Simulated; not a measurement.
# GaBr+ (doublet): PBE, r2SCAN, PBE0, B3LYP, wB97M-V over a scan of the distance Ga1–Br2, cc-pVTZ

How well do these functionals follow the top wave-function level for GaBr+ (doublet) over a scan of the distance Ga1–Br2?

The runs use an electronic-structure code, Gaussian basis; cc-pVTZ, all electrons in the functionals.

To be run: PBE, r2SCAN, PBE0, B3LYP, wB97M-V, at 2.042 Å; 2.245 Å; 2.467 Å; 3.134 Å; 4.237 Å; 5.960 Å.

18 further runs of the same task are left out: 6 for a known fault of the program, 9 that didn't finish, 3 set aside as unsound or not needed.

## 1. The system

The geometry derives from a PBE0/def2-TZVP stationary point (not a proven minimum). One bond is set to the value named and the two fragments are kept rigid. No spin-orbit coupling is included. The filled d shell of Ga, Br may be among the frozen orbitals whatever the setting's name suggests; the logs give the count.

2 atoms, charge 1, spin multiplicity 2.

Atoms are counted from 1 here; the program's logs count them from 0.

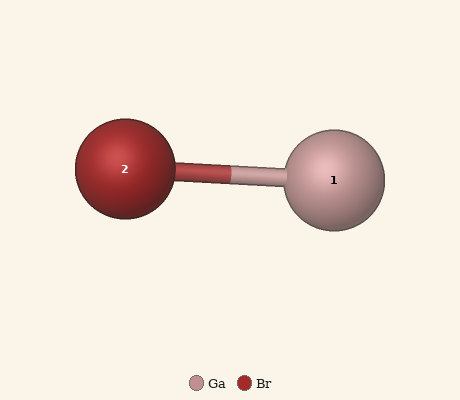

The structure; gallium pink, bromine red; atoms are numbered from 1 in the order of the file.

As a file:

```xyz
2
charge 1, multiplicity 2
Ga    0.00000    0.00000    0.00000
Br    0.00000    0.00000    2.24520
```

No dispersion term is added; wB97M-V holds VV10 nonlocal correlation. B3LYP takes the VWN-RPA correlation.

The geometry shown and the zero of energy belong to the point 2.245 Å. The yardstick, UCCSDT(Q), and other wave-function levels (R restricted, U unrestricted, valence and pair active spaces) come from earlier runs.

## 2. PBE, 2.042 Å

Contents of in.yaml:

```yaml
crystal:
  periodic: [false, false, false]
  atoms:
    - {symbol: Ga, position_ang: [0.000000, 0.000000, 0.000000]}
    - {symbol: Br, position_ang: [0.000000, 0.000000, 2.042000]}
basis:
  gaussian: {orbitals: cc-pVTZ}
total_charge: 1
magnetization: {spin_polarized: true, initial_magnetization: 1}
hamiltonian: {xc: {name: PBE}}
output: {orbitals: {seedname: orbitals}}
```

The run is started by

```bash
$ dft run in.yaml --threads 1 --pin off --events-out ev --progress --plain --max-ram 2393MiB
```

Output, cut to the lines that bear on the results:

```text
Functional definition: PBE
  name "PBE"
  cite "Perdew, Burke & Ernzerhof, Phys. Rev. Lett. 77, 3865 (1996) doi:10.1103/PhysRevLett.77.3865"
  parent pbe
[...]
737 factors; their error is unknown
[...]
mean field -122399.99774927 eV, -4498.1169515873 hartree, gradient 1.5e-5 eV, S^2 0.752172; 0 other end points of the search recorded, 0 dependent functions left out
reference -122399.99778361 eV, -4498.1169528493 hartree; 33, 32 occupied and 53, 54 virtual orbitals, 737 factors
Total energy: -122399.99778361 eV, -4498.1169528493 hartree
```

Run time: 2.6 s. Hardware: 1 thread of Arm Neoverse V1, shared host.

From the report: ⟨S²⟩ of the determinant 0.752 (pure doublet: 0.75).

## 3. PBE, 2.245 Å

Changes to in.yaml since step 2:

```diff
@@ -4,3 +4,3 @@
     - {symbol: Ga, position_ang: [0.000000, 0.000000, 0.000000]}
-    - {symbol: Br, position_ang: [0.000000, 0.000000, 2.042000]}
+    - {symbol: Br, position_ang: [0.000000, 0.000000, 2.245200]}
 basis:
```

The command is unchanged.

Output, cut to the lines that bear on the results:

```text
Functional definition: PBE
  name "PBE"
  cite "Perdew, Burke & Ernzerhof, Phys. Rev. Lett. 77, 3865 (1996) doi:10.1103/PhysRevLett.77.3865"
  parent pbe
[...]
737 factors; their error is unknown
[...]
mean field -122400.42062041 eV, -4498.1324918152 hartree, gradient 3.1e-5 eV, S^2 0.752789; 3 other end points of the search recorded, 0 dependent functions left out
reference -122400.42065537 eV, -4498.1324930999 hartree; 33, 32 occupied and 53, 54 virtual orbitals, 737 factors
Total energy: -122400.42065537 eV, -4498.1324930999 hartree
```

Run time: 6 s. Hardware: 1 thread of Arm Neoverse V1, shared host.

From the report: ⟨S²⟩ of the determinant 0.753 (pure doublet: 0.75).

## 4. PBE, 2.467 Å

Changes to in.yaml since step 3:

```diff
@@ -4,3 +4,3 @@
     - {symbol: Ga, position_ang: [0.000000, 0.000000, 0.000000]}
-    - {symbol: Br, position_ang: [0.000000, 0.000000, 2.245200]}
+    - {symbol: Br, position_ang: [0.000000, 0.000000, 2.467000]}
 basis:
```

The command is unchanged.

Output, cut to the lines that bear on the results:

```text
Functional definition: PBE
  name "PBE"
  cite "Perdew, Burke & Ernzerhof, Phys. Rev. Lett. 77, 3865 (1996) doi:10.1103/PhysRevLett.77.3865"
  parent pbe
[...]
737 factors; their error is unknown
[...]
mean field -122400.29052653 eV, -4498.1277109532 hartree, gradient 1.2e-5 eV, S^2 0.753939; 4 other end points of the search recorded, 0 dependent functions left out
reference -122400.29056219 eV, -4498.1277122636 hartree; 33, 32 occupied and 53, 54 virtual orbitals, 737 factors
Total energy: -122400.29056219 eV, -4498.1277122636 hartree
```

It took 7 s on 1 thread of Arm Neoverse V1, shared host.

From the report: ⟨S²⟩ of the determinant 0.754 (pure doublet: 0.75).

From 2.245 Å: +0.130 eV.

## 5. PBE, 3.134 Å

Changes to in.yaml since step 4:

```diff
@@ -4,3 +4,3 @@
     - {symbol: Ga, position_ang: [0.000000, 0.000000, 0.000000]}
-    - {symbol: Br, position_ang: [0.000000, 0.000000, 2.467000]}
+    - {symbol: Br, position_ang: [0.000000, 0.000000, 3.134000]}
 basis:
```

The command is unchanged.

Output, cut to the lines that bear on the results:

```text
Functional definition: PBE
  name "PBE"
  cite "Perdew, Burke & Ernzerhof, Phys. Rev. Lett. 77, 3865 (1996) doi:10.1103/PhysRevLett.77.3865"
  parent pbe
[...]
737 factors; their error is unknown
[...]
mean field -122399.94681549 eV, -4498.1150798056 hartree, gradient 7.6e-6 eV, S^2 0.752874; 6 other end points of the search recorded, 0 dependent functions left out
reference -122399.94685121 eV, -4498.1150811183 hartree; 33, 32 occupied and 53, 54 virtual orbitals, 737 factors
Total energy: -122399.94685121 eV, -4498.1150811183 hartree
```

Wall time 11 s (1 thread of Arm Neoverse V1, shared host).

From the report: ⟨S²⟩ of the determinant 0.753 (pure doublet: 0.75).

From 2.245 Å: +0.474 eV.

## 6. PBE, 4.237 Å

Changes to in.yaml since step 5:

```diff
@@ -4,3 +4,3 @@
     - {symbol: Ga, position_ang: [0.000000, 0.000000, 0.000000]}
-    - {symbol: Br, position_ang: [0.000000, 0.000000, 3.134000]}
+    - {symbol: Br, position_ang: [0.000000, 0.000000, 4.237000]}
 basis:
```

Launched as before.

Output, cut to the lines that bear on the results:

```text
Functional definition: PBE
  name "PBE"
  cite "Perdew, Burke & Ernzerhof, Phys. Rev. Lett. 77, 3865 (1996) doi:10.1103/PhysRevLett.77.3865"
  parent pbe
[...]
737 factors; their error is unknown
[...]
mean field -122399.62951462 eV, -4498.1034192137 hartree, gradient 6.5e-6 eV, S^2 0.752925; 7 other end points of the search recorded, 0 dependent functions left out
reference -122399.62955449 eV, -4498.1034206789 hartree; 33, 32 occupied and 53, 54 virtual orbitals, 737 factors
Total energy: -122399.62955449 eV, -4498.1034206789 hartree
```

It took 11 s on 1 thread of Arm Neoverse V1, shared host.

From the report: ⟨S²⟩ of the determinant 0.753 (pure doublet: 0.75).

From 2.245 Å: +0.791 eV.

## 7. PBE, 5.960 Å

Changes to in.yaml since step 6:

```diff
@@ -4,3 +4,3 @@
     - {symbol: Ga, position_ang: [0.000000, 0.000000, 0.000000]}
-    - {symbol: Br, position_ang: [0.000000, 0.000000, 4.237000]}
+    - {symbol: Br, position_ang: [0.000000, 0.000000, 5.960000]}
 basis:
```

Launched as before.

Output, cut to the lines that bear on the results:

```text
Functional definition: PBE
  name "PBE"
  cite "Perdew, Burke & Ernzerhof, Phys. Rev. Lett. 77, 3865 (1996) doi:10.1103/PhysRevLett.77.3865"
  parent pbe
[...]
737 factors; their error is unknown
[...]
mean field -122399.46845299 eV, -4498.0975003078 hartree, gradient 5.1e-6 eV, S^2 0.752569; 7 other end points of the search recorded, 0 dependent functions left out
reference -122399.46849710 eV, -4498.0975019289 hartree; 33, 32 occupied and 53, 54 virtual orbitals, 737 factors
Total energy: -122399.46849710 eV, -4498.0975019289 hartree
```

Wall time 12 s (1 thread of Arm Neoverse V1, shared host).

From the report: ⟨S²⟩ of the determinant 0.753 (pure doublet: 0.75).

From 2.245 Å: +0.952 eV.

## 8. r2SCAN, 2.042 Å

Contents of in.yaml:

```yaml
crystal:
  periodic: [false, false, false]
  atoms:
    - {symbol: Ga, position_ang: [0.000000, 0.000000, 0.000000]}
    - {symbol: Br, position_ang: [0.000000, 0.000000, 2.042000]}
basis:
  gaussian: {orbitals: cc-pVTZ}
total_charge: 1
magnetization: {spin_polarized: true, initial_magnetization: 1}
hamiltonian: {xc: {name: r2SCAN}}
```

Same command.

Output, cut to the lines that bear on the results:

```text
Functional definition: r2SCAN
  name "r2SCAN"
  cite "Furness, Kaplan, Ning, Perdew & Sun, J. Phys. Chem. Lett. 11, 8208 (2020) doi:10.1021/acs.jpclett.0c02405"
  cite "Furness, Kaplan, Ning, Perdew & Sun, J. Phys. Chem. Lett. 11, 9248 (2020) doi:10.1021/acs.jpclett.0c03077"
  parent r2scan
[...]
737 factors; their error is unknown
[...]
mean field -122417.70639020 eV, -4498.7677321384 hartree, gradient 3.0e-5 eV, S^2 0.754601; 0 other end points of the search recorded, 0 dependent functions left out
reference -122417.70640391 eV, -4498.7677326421 hartree; 33, 32 occupied and 53, 54 virtual orbitals, 737 factors
Total energy: -122417.70640391 eV, -4498.7677326421 hartree
```

Wall time 7 s (1 thread of Arm Neoverse V1, shared host).

From the report: ⟨S²⟩ of the determinant 0.755 (pure doublet: 0.75).

## 9. r2SCAN, 2.245 Å

Contents of in.yaml:

```yaml
crystal:
  periodic: [false, false, false]
  atoms:
    - {symbol: Ga, position_ang: [0.000000, 0.000000, 0.000000]}
    - {symbol: Br, position_ang: [0.000000, 0.000000, 2.245200]}
basis:
  gaussian: {orbitals: cc-pVTZ}
total_charge: 1
magnetization: {spin_polarized: true, initial_magnetization: 1}
hamiltonian: {xc: {name: r2SCAN}}
output: {forces: true}
```

Same command.

Output, cut to the lines that bear on the results:

```text
Functional definition: r2SCAN
  name "r2SCAN"
  cite "Furness, Kaplan, Ning, Perdew & Sun, J. Phys. Chem. Lett. 11, 8208 (2020) doi:10.1021/acs.jpclett.0c02405"
  cite "Furness, Kaplan, Ning, Perdew & Sun, J. Phys. Chem. Lett. 11, 9248 (2020) doi:10.1021/acs.jpclett.0c03077"
  parent r2scan
[...]
737 factors; their error is unknown
[...]
mean field -122418.02447989 eV, -4498.7794217186 hartree, gradient 8.2e-6 eV, S^2 0.756971; 3 other end points of the search recorded, 0 dependent functions left out
[...]
reference -122418.02449393 eV, -4498.7794222345 hartree; 33, 32 occupied and 53, 54 virtual orbitals, 737 factors
Total energy: -122418.02449393 eV, -4498.7794222345 hartree
Atom 0 at     0.000000     0.000000     0.000000 Å, force    -0.000000     0.000000     0.197930 eV/Å
Atom 1 at     0.000000     0.000000     2.245200 Å, force     0.000000    -0.000000    -0.197930 eV/Å
Dipole moment:     0.000000    -0.000000    -0.867595 e Å
```

Run time: 18 s. Hardware: 1 thread of Arm Neoverse V1, shared host.

From the report: ⟨S²⟩ of the determinant 0.757 (pure doublet: 0.75).

## 10. r2SCAN, 2.467 Å

Contents of in.yaml:

```yaml
crystal:
  periodic: [false, false, false]
  atoms:
    - {symbol: Ga, position_ang: [0.000000, 0.000000, 0.000000]}
    - {symbol: Br, position_ang: [0.000000, 0.000000, 2.467000]}
basis:
  gaussian: {orbitals: cc-pVTZ}
total_charge: 1
magnetization: {spin_polarized: true, initial_magnetization: 1}
hamiltonian: {xc: {name: r2SCAN}}
```

Launched as before.

Output, cut to the lines that bear on the results:

```text
Functional definition: r2SCAN
  name "r2SCAN"
  cite "Furness, Kaplan, Ning, Perdew & Sun, J. Phys. Chem. Lett. 11, 8208 (2020) doi:10.1021/acs.jpclett.0c02405"
  cite "Furness, Kaplan, Ning, Perdew & Sun, J. Phys. Chem. Lett. 11, 9248 (2020) doi:10.1021/acs.jpclett.0c03077"
  parent r2scan
[...]
737 factors; their error is unknown
[...]
mean field -122417.79144250 eV, -4498.7708577526 hartree, gradient 1.4e-5 eV, S^2 0.762463; 5 other end points of the search recorded, 0 dependent functions left out
reference -122417.79145676 eV, -4498.7708582765 hartree; 33, 32 occupied and 53, 54 virtual orbitals, 737 factors
Total energy: -122417.79145676 eV, -4498.7708582765 hartree
```

Wall time 21 s (1 thread of Arm Neoverse V1, shared host).

From the report: ⟨S²⟩ of the determinant 0.762 (pure doublet: 0.75).

From 2.245 Å: +0.233 eV.

## 11. r2SCAN, 3.134 Å

Contents of in.yaml:

```yaml
crystal:
  periodic: [false, false, false]
  atoms:
    - {symbol: Ga, position_ang: [0.000000, 0.000000, 0.000000]}
    - {symbol: Br, position_ang: [0.000000, 0.000000, 3.134000]}
basis:
  gaussian: {orbitals: cc-pVTZ}
total_charge: 1
magnetization: {spin_polarized: true, initial_magnetization: 1}
hamiltonian: {xc: {name: r2SCAN}}
output: {forces: true}
```

Same command.

Output, cut to the lines that bear on the results:

```text
Functional definition: r2SCAN
  name "r2SCAN"
  cite "Furness, Kaplan, Ning, Perdew & Sun, J. Phys. Chem. Lett. 11, 8208 (2020) doi:10.1021/acs.jpclett.0c02405"
  cite "Furness, Kaplan, Ning, Perdew & Sun, J. Phys. Chem. Lett. 11, 9248 (2020) doi:10.1021/acs.jpclett.0c03077"
  parent r2scan
[...]
737 factors; their error is unknown
[...]
mean field -122417.37431317 eV, -4498.7555285324 hartree, gradient 3.3e-6 eV, S^2 0.755015; 6 other end points of the search recorded, 0 dependent functions left out
[...]
reference -122417.37432653 eV, -4498.7555290232 hartree; 33, 32 occupied and 53, 54 virtual orbitals, 737 factors
Total energy: -122417.37432653 eV, -4498.7555290232 hartree
Atom 0 at     0.000000     0.000000     0.000000 Å, force    -0.000000     0.000000     0.245652 eV/Å
Atom 1 at     0.000000     0.000000     3.134000 Å, force     0.000000     0.000000    -0.245652 eV/Å
Dipole moment:    -0.000000    -0.000000    -0.998355 e Å
```

Wall time 31 s (1 thread of Arm Neoverse V1, shared host).

From the report: ⟨S²⟩ of the determinant 0.755 (pure doublet: 0.75).

From 2.245 Å: +0.650 eV.

## 12. r2SCAN, 4.237 Å

Changes to in.yaml since step 11:

```diff
@@ -4,3 +4,3 @@
     - {symbol: Ga, position_ang: [0.000000, 0.000000, 0.000000]}
-    - {symbol: Br, position_ang: [0.000000, 0.000000, 3.134000]}
+    - {symbol: Br, position_ang: [0.000000, 0.000000, 4.237000]}
 basis:
```

Same command.

Output, cut to the lines that bear on the results:

```text
Functional definition: r2SCAN
  name "r2SCAN"
  cite "Furness, Kaplan, Ning, Perdew & Sun, J. Phys. Chem. Lett. 11, 8208 (2020) doi:10.1021/acs.jpclett.0c02405"
  cite "Furness, Kaplan, Ning, Perdew & Sun, J. Phys. Chem. Lett. 11, 9248 (2020) doi:10.1021/acs.jpclett.0c03077"
  parent r2scan
[...]
737 factors; their error is unknown
[...]
mean field -122417.06343094 eV, -4498.7441038210 hartree, gradient 5.8e-6 eV, S^2 0.754694; 7 other end points of the search recorded, 0 dependent functions left out
[...]
reference -122417.06344478 eV, -4498.7441043299 hartree; 33, 32 occupied and 53, 54 virtual orbitals, 737 factors
Total energy: -122417.06344478 eV, -4498.7441043299 hartree
Atom 0 at     0.000000     0.000000     0.000000 Å, force    -0.000000     0.000000     0.184190 eV/Å
Atom 1 at     0.000000     0.000000     4.237000 Å, force     0.000000     0.000000    -0.184190 eV/Å
Dipole moment:     0.000000    -0.000000    -1.967670 e Å
```

It took 40 s on 1 thread of Arm Neoverse V1, shared host.

From the report: ⟨S²⟩ of the determinant 0.755 (pure doublet: 0.75).

From 2.245 Å: +0.961 eV.

## 13. r2SCAN, 5.960 Å

Contents of in.yaml:

```yaml
crystal:
  periodic: [false, false, false]
  atoms:
    - {symbol: Ga, position_ang: [0.000000, 0.000000, 0.000000]}
    - {symbol: Br, position_ang: [0.000000, 0.000000, 5.960000]}
basis:
  gaussian: {orbitals: cc-pVTZ}
total_charge: 1
magnetization: {spin_polarized: true, initial_magnetization: 1}
hamiltonian: {xc: {name: r2SCAN}}
```

Same command.

Output, cut to the lines that bear on the results:

```text
Functional definition: r2SCAN
  name "r2SCAN"
  cite "Furness, Kaplan, Ning, Perdew & Sun, J. Phys. Chem. Lett. 11, 8208 (2020) doi:10.1021/acs.jpclett.0c02405"
  cite "Furness, Kaplan, Ning, Perdew & Sun, J. Phys. Chem. Lett. 11, 9248 (2020) doi:10.1021/acs.jpclett.0c03077"
  parent r2scan
[...]
737 factors; their error is unknown
[...]
mean field -122416.93072285 eV, -4498.7392268889 hartree, gradient 6.1e-6 eV, S^2 0.754166; 6 other end points of the search recorded, 0 dependent functions left out
reference -122416.93073675 eV, -4498.7392273997 hartree; 33, 32 occupied and 53, 54 virtual orbitals, 737 factors
Total energy: -122416.93073675 eV, -4498.7392273997 hartree
```

Wall time 40 s (1 thread of Arm Neoverse V1, shared host).

From the report: ⟨S²⟩ of the determinant 0.754 (pure doublet: 0.75).

From 2.245 Å: +1.094 eV.

## 14. PBE0, 2.042 Å

Contents of in.yaml:

```yaml
crystal:
  periodic: [false, false, false]
  atoms:
    - {symbol: Ga, position_ang: [0.000000, 0.000000, 0.000000]}
    - {symbol: Br, position_ang: [0.000000, 0.000000, 2.042000]}
basis:
  gaussian: {orbitals: cc-pVTZ}
total_charge: 1
magnetization: {spin_polarized: true, initial_magnetization: 1}
hamiltonian: {xc: {name: PBE0}}
output: {orbitals: {seedname: orbitals}}
```

Launched as before.

Output, cut to the lines that bear on the results:

```text
Functional definition: PBE0
  name "PBE0"
  cite "Adamo & Barone, J. Chem. Phys. 110, 6158 (1999) doi:10.1063/1.478522"
  cite "Perdew, Burke & Ernzerhof, Phys. Rev. Lett. 77, 3865 (1996) doi:10.1103/PhysRevLett.77.3865"
  parent pbe
[...]
570 factors; integrals over basis functions are off by at most 1.3e-3 eV
[...]
mean field -122403.51925919 eV, -4498.2463646899 hartree, gradient 4.7e-5 eV, S^2 0.753650; 0 other end points of the search recorded, 0 dependent functions left out
reference -122403.51928502 eV, -4498.2463656393 hartree; 33, 32 occupied and 53, 54 virtual orbitals, 570 factors
Total energy: -122403.51928502 eV, -4498.2463656393 hartree
```

Run time: 4.8 s. Hardware: 1 thread of Arm Neoverse V1, shared host.

From the report: ⟨S²⟩ of the determinant 0.754 (pure doublet: 0.75).

Orbitals, density, ELF and potential are computed afterwards from the orbital file.

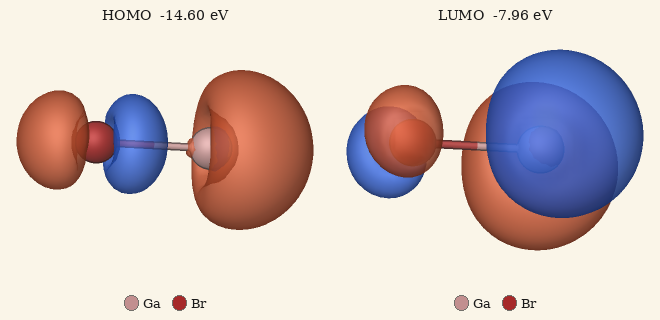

Frontier orbitals at PBE0/cc-pVTZ (alpha spin); each surface holds 70 % of the orbital's density, blue and red mark the sign.

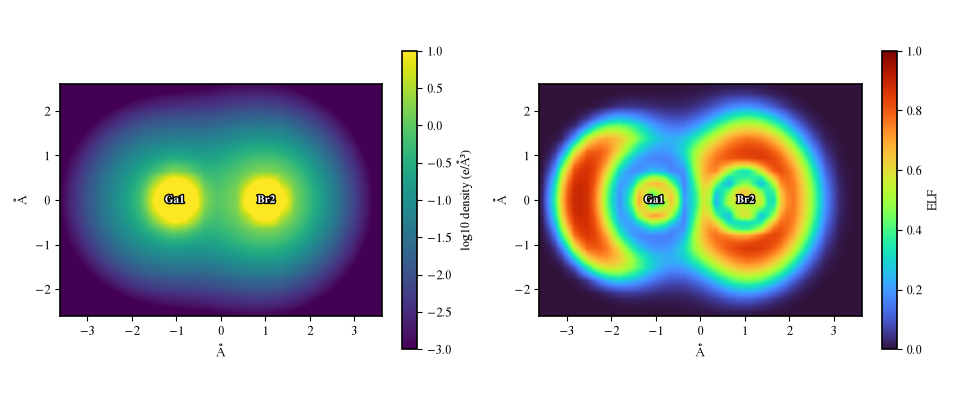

Density (left) and ELF (right) in a plane through or near 2 of the atoms.

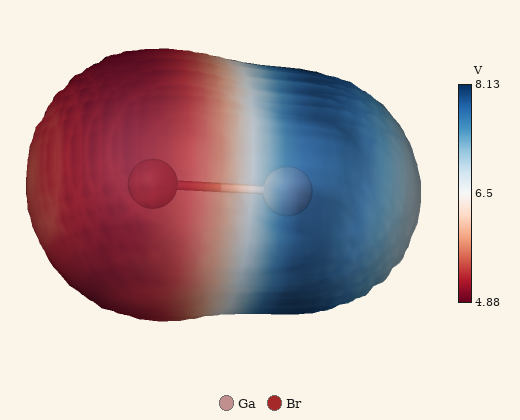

Electrostatic potential on the surface of density 0.002 e/bohr³; red is low, blue high. It runs from 4.88 V near Br2 to 8.13 V near Ga1.

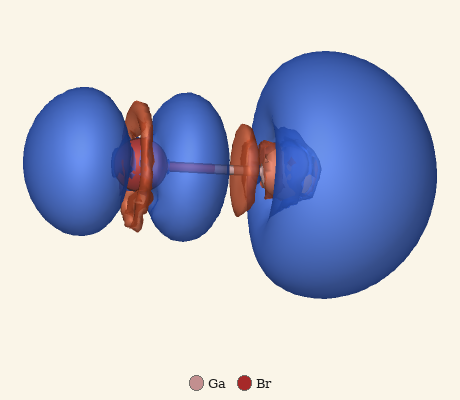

Spin density at ±0.01 e/Å³ (alpha excess blue, beta excess red).

## 15. PBE0, 2.245 Å

Contents of in.yaml:

```yaml
crystal:
  periodic: [false, false, false]
  atoms:
    - {symbol: Ga, position_ang: [0.000000, 0.000000, 0.000000]}
    - {symbol: Br, position_ang: [0.000000, 0.000000, 2.245200]}
basis:
  gaussian: {orbitals: cc-pVTZ}
total_charge: 1
magnetization: {spin_polarized: true, initial_magnetization: 1}
hamiltonian: {xc: {name: PBE0}}
output: {forces: true, orbitals: {seedname: orbitals}}
```

The command is unchanged.

Output, cut to the lines that bear on the results:

```text
Functional definition: PBE0
  name "PBE0"
  cite "Adamo & Barone, J. Chem. Phys. 110, 6158 (1999) doi:10.1063/1.478522"
  cite "Perdew, Burke & Ernzerhof, Phys. Rev. Lett. 77, 3865 (1996) doi:10.1103/PhysRevLett.77.3865"
  parent pbe
[...]
573 factors; integrals over basis functions are off by at most 8.0e-4 eV
[...]
mean field -122403.87797120 eV, -4498.2595471132 hartree, gradient 4.3e-5 eV, S^2 0.756151; 1 other end points of the search recorded, 0 dependent functions left out
[...]
reference -122403.87799753 eV, -4498.2595480806 hartree; 33, 32 occupied and 53, 54 virtual orbitals, 573 factors
Total energy: -122403.87799753 eV, -4498.2595480806 hartree
Atom 0 at     0.000000     0.000000     0.000000 Å, force    -0.000000     0.000000    -0.011023 eV/Å
Atom 1 at     0.000000     0.000000     2.245200 Å, force     0.000000    -0.000000     0.011023 eV/Å
Dipole moment:     0.000000    -0.000000    -0.885326 e Å
```

Wall time 6 s (1 thread of Arm Neoverse V1, shared host).

From the report: ⟨S²⟩ of the determinant 0.756 (pure doublet: 0.75).

## 16. PBE0, 2.467 Å

Contents of in.yaml:

```yaml
crystal:
  periodic: [false, false, false]
  atoms:
    - {symbol: Ga, position_ang: [0.000000, 0.000000, 0.000000]}
    - {symbol: Br, position_ang: [0.000000, 0.000000, 2.467000]}
basis:
  gaussian: {orbitals: cc-pVTZ}
total_charge: 1
magnetization: {spin_polarized: true, initial_magnetization: 1}
hamiltonian: {xc: {name: PBE0}}
output: {orbitals: {seedname: orbitals}}
```

Launched as before.

Output, cut to the lines that bear on the results:

```text
Functional definition: PBE0
  name "PBE0"
  cite "Adamo & Barone, J. Chem. Phys. 110, 6158 (1999) doi:10.1063/1.478522"
  cite "Perdew, Burke & Ernzerhof, Phys. Rev. Lett. 77, 3865 (1996) doi:10.1103/PhysRevLett.77.3865"
  parent pbe
[...]
571 factors; integrals over basis functions are off by at most 6.7e-4 eV
[...]
mean field -122403.69599208 eV, -4498.2528595040 hartree, gradient 2.1e-5 eV, S^2 0.760803; 1 other end points of the search recorded, 0 dependent functions left out
reference -122403.69601900 eV, -4498.2528604930 hartree; 33, 32 occupied and 53, 54 virtual orbitals, 571 factors
Total energy: -122403.69601900 eV, -4498.2528604930 hartree
```

It took 6 s on 1 thread of Arm Neoverse V1, shared host.

From the report: ⟨S²⟩ of the determinant 0.761 (pure doublet: 0.75).

From 2.245 Å: +0.182 eV.

[end of part 1 of 3]
